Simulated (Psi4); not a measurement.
# PBE0/aug-cc-pVDZ run of CH2ClF (chlorofluoromethane)

What is the vertical electron affinity of CH2ClF (chlorofluoromethane) at PBE0/aug-cc-pVDZ? 

Program for the calculation: Psi4 1.11.

1 further run of the same task is left out (set aside as unsound or not needed).

**Measured values to compare with.**

From NIST CCCBDB, for the gas: dipole moment 1.82 D.

How close the calculation comes is told below.

### Step 1. The structure to begin with

CH2ClF has 5 atoms, charge 0, and is taken as a singlet. SMILES: `FCCl`. Geometry: relaxed at PBE0-D4/def2-TZVP.

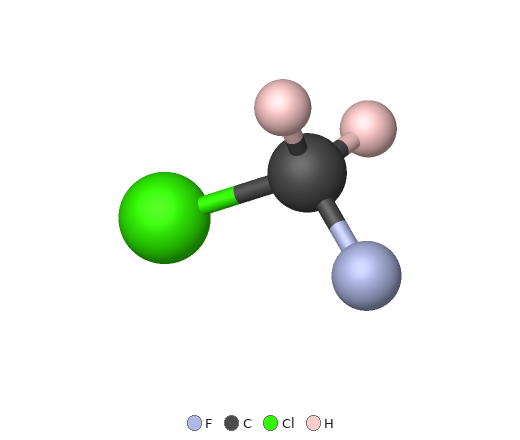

Viewed from a chosen angle; fluorine light blue, carbon dark grey, chlorine green, hydrogen pink.

### Step 2. Energy and gradient at PBE0/aug-cc-pVDZ

The input, ch2clf.xyz:

```xyz
5
CH2ClF
F     -0.970450     0.560520     0.766500
C      0.083560     0.089320     0.058070
Cl    -0.422970    -1.232890    -0.998060
H      0.832130    -0.302600     0.745580
H      0.477720     0.885670    -0.572080
```

The input, job.py:

```python
import psi4

psi4.set_memory('2200 MB')
psi4.set_num_threads(1)
psi4.core.set_output_file('run.log', False)

with open('ch2clf.xyz') as f:
    atoms = ''.join(f.readlines()[2:])
m = psi4.geometry('0 1\n' + atoms + 'symmetry c1')

options = {'puream': True, 'e_convergence': 1e-09, 'd_convergence': 1e-08, 'scf_type': 'pk', 'dft_radial_points': 99, 'dft_spherical_points': 590}
psi4.set_options(options)

e_tot, wfn = psi4.gradient("pbe0/aug-cc-pVDZ", molecule=m, return_wfn=True)
psi4.oeprop(wfn, "LOWDIN_CHARGES", "MULLIKEN_CHARGES", "DIPOLE", title="PBE0")
print('gradient / Eh bohr^-1')
print(e_tot.np.round(6))
print(f'energy = {wfn.energy():.10f} Eh')
```

Command:

```bash
$ python job.py
```

run.log:

```text
[...]
  Running in c1 symmetry.
[...]
  Nuclear repulsion =  101.669889195457586
[...]
  Multiplicity = 1
[...]
  Nalpha       = 17
  Nbeta        = 17
[...]
    Number of basis functions: 91
[...]
   @RKS iter   1:  -599.00841094647296   -2.06171e-01   4.01173e-03 ADIIS/DIIS
[...]
   @RKS iter  11:  -599.07398593635719   -1.47793e-12   2.46173e-09 DIIS
[...]
  @RKS Final Energy:  -599.07398593635719
   => Energetics <=
    Nuclear Repulsion Energy =            101.6698891954575856
    One-Electron Energy =               -1029.0062513628718079
    Two-Electron Energy =                 361.9698669674828579
    DFT Exchange-Correlation Energy =     -33.7074907364258678
    Empirical Dispersion Energy =           0.0000000000000000
    VV10 Nonlocal Energy =                  0.0000000000000000
    Total Energy =                       -599.0739859363571895
[...]
  -Total Gradient:
     Atom            X                  Y                   Z
    ------   -----------------  -----------------  -----------------
       1        0.006461688606    -0.002480731092    -0.003974697422
       2       -0.004227249487     0.000718962634     0.001783160340
       3        0.001785399391     0.003481624369     0.002659694154
       4       -0.002779754721     0.001741907215    -0.003118842474
       5       -0.001228589283    -0.003460050918     0.002649137650
[...]
 Multipole Moments:
 ------------------------------------------------------------------------------------
     Multipole            Electronic (a.u.)      Nuclear  (a.u.)        Total (a.u.)
 ------------------------------------------------------------------------------------
 L = 1.  Multiply by 2.5417464519 to convert [e a0] to [Debye]
 Dipole X            :         -1.8734033            2.5379658            0.6645625
 Dipole Y            :         -0.8879156            1.1537883            0.2658727
 Dipole Z            :         -0.2968364            0.3578521            0.0610157
 Magnitude           :                                                    0.7183693
[...]
  Mulliken Charges: (a.u.)
   Center  Symbol    Alpha    Beta     Spin     Total
       1     F     4.68646  4.68646  0.00000 -0.37291
       2     C     2.69509  2.69509  0.00000  0.60981
       3    CL     8.55513  8.55513  0.00000 -0.11026
       4     H     0.53166  0.53166  0.00000 -0.06332
       5     H     0.53166  0.53166  0.00000 -0.06332
   Total alpha = 17.00000, Total beta = 17.00000, Total charge =  0.00000
  Lowdin Charges: (a.u.)
   Center  Symbol    Alpha    Beta     Spin     Total
       1     F     4.48184  4.48184  0.00000  0.03632
[...]
```

Standard output:

```text
gradient / Eh bohr^-1
[[ 0.006462 -0.002481 -0.003975]
 [-0.004227  0.000719  0.001783]
 [ 0.001785  0.003482  0.00266 ]
 [-0.00278   0.001742 -0.003119]
 [-0.001229 -0.00346   0.002649]]
energy = -599.0739859364 Eh
```

Run time: 17 s. Hardware: 1 thread of Intel Xeon 6975P-C (Granite Rapids), shared host; peak memory 1.2 GiB.

### Step 3. The doublet anion at the same level

The input, calc.in:

```
memory 2200 MB

molecule {
  -1 2
  F     -0.970450     0.560520     0.766500
  C      0.083560     0.089320     0.058070
  Cl    -0.422970    -1.232890    -0.998060
  H      0.832130    -0.302600     0.745580
  H      0.477720     0.885670    -0.572080
  symmetry c1
}

set {
  reference            uks
  puream               true
  e_convergence        1e-09
  d_convergence        1e-08
  scf_type             pk
  dft_radial_points    99
  dft_spherical_points 590
  maxiter              100
}

gradient('pbe0/aug-cc-pVDZ')
```

Command:

```bash
$ psi4 -i calc.in -o calc.out -n 1
```

calc.out:

```text
[...]
  Running in c1 symmetry.
[...]
  Nuclear repulsion =  101.669889195457586
[...]
  Multiplicity = 2
[...]
  Nalpha       = 18
  Nbeta        = 17
[...]
    Number of basis functions: 91
[...]
   @UKS iter   1:  -598.75652471764045    4.57157e-02   6.71021e-03 ADIIS/DIIS
[...]
   @UKS iter  14:  -599.05376210919439   -1.27329e-11   6.48184e-09 DIIS
[...]
   @S^2 Observed:                7.500608046E-01
[...]
    Orbital Energies [Eh]
    ---------------------
    Alpha Occupied:
       1A   -101.596113     2A    -24.679015     3A    -10.231881
       4A     -9.412101     5A     -7.146289     6A     -7.137550
       7A     -7.136939     8A     -1.140677     9A     -0.762154
      10A     -0.573328    11A     -0.416918    12A     -0.411478
      13A     -0.382723    14A     -0.271022    15A     -0.264609
      16A     -0.213457    17A     -0.192310    18A      0.056258
    Alpha Virtual:
      19A      0.098038    20A      0.120523    21A      0.140141
      22A      0.162843    23A      0.196995    24A      0.201164
      25A      0.205443    26A      0.209118    27A      0.230320
[...]
  @UKS Final Energy:  -599.05376210919439
   => Energetics <=
    Nuclear Repulsion Energy =            101.6698891954575856
    One-Electron Energy =               -1033.6268246586682835
    Two-Electron Energy =                 366.6821170533786471
    DFT Exchange-Correlation Energy =     -33.7789436993623369
    Empirical Dispersion Energy =           0.0000000000000000
    VV10 Nonlocal Energy =                  0.0000000000000000
    Total Energy =                       -599.0537621091943947
[...]
 Multipole Moments:
 ------------------------------------------------------------------------------------
     Multipole            Electronic (a.u.)      Nuclear  (a.u.)        Total (a.u.)
 ------------------------------------------------------------------------------------
 L = 1.  Multiply by 2.5417464519 to convert [e a0] to [Debye]
 Dipole X            :         -5.2602274            2.5379658           -2.7222617
 Dipole Y            :         -2.9656958            1.1537883           -1.8119075
 Dipole Z            :         -1.2596231            0.3578521           -0.9017709
 Magnitude           :                                                    3.3921834
[...]
  -Total Gradient:
     Atom            X                  Y                   Z
    ------   -----------------  -----------------  -----------------
       1        0.010614836373    -0.002045613813    -0.004699389746
       2       -0.007888336664    -0.003973633891    -0.001463883337
       3        0.005101930793     0.008280267964     0.006095068993
       4       -0.004896032806     0.002183135054    -0.003639811835
       5       -0.002920332486    -0.004442196604     0.003706536954
[...]
```

Wall time 24 s (1 thread of Intel Xeon 6975P-C (Granite Rapids), shared host); peak memory 1.2 GiB.

### Step 4. Summary of results

At PBE0/aug-cc-pVDZ:

| quantity | value |
| --- | --- |
| singlet CH2ClF: total energy | -599.07399 Eh |
| singlet CH2ClF: dipole moment | 1.83 D |
| singlet CH2ClF: HOMO energy | -8.89 eV |
| singlet CH2ClF: LUMO energy | -0.14 eV |
| singlet CH2ClF: HOMO–LUMO gap | 8.75 eV |
| singlet CH2ClF: largest force on an atom | 0.410 eV/Å |
| doublet anion: total energy | -599.05376 Eh |
| doublet anion: HOMO energy (highest over α and β) | 1.53 eV |
| doublet anion: LUMO energy (lowest over α and β) | 2.67 eV |
| doublet anion: ⟨S²⟩ | 0.750 |
| doublet anion: largest force on an atom | 0.606 eV/Å |
| vertical electron affinity (to the doublet anion) | -0.550 eV |

What this shows: The anion lies 0.55 eV (53.1 kJ/mol) above the neutral: the electron isn't bound at this level, and such a value depends on the basis. The largest force (singlet CH2ClF) is 0.41 eV/Å: the shape isn't a stationary point for this species at this level. Mulliken charges (singlet CH2ClF) run from -0.37 on F1 to +0.61 on C2; in a basis this large or diffuse they mean little. At PBE0/aug-cc-pVDZ: Experiment gives 1.82 D for the dipole moment (NIST CCCBDB), so the computed value is within 0.01 D. The HOMO (doublet anion) lies at positive energy, 1.53 eV; only total energies tell whether the electron is bound.
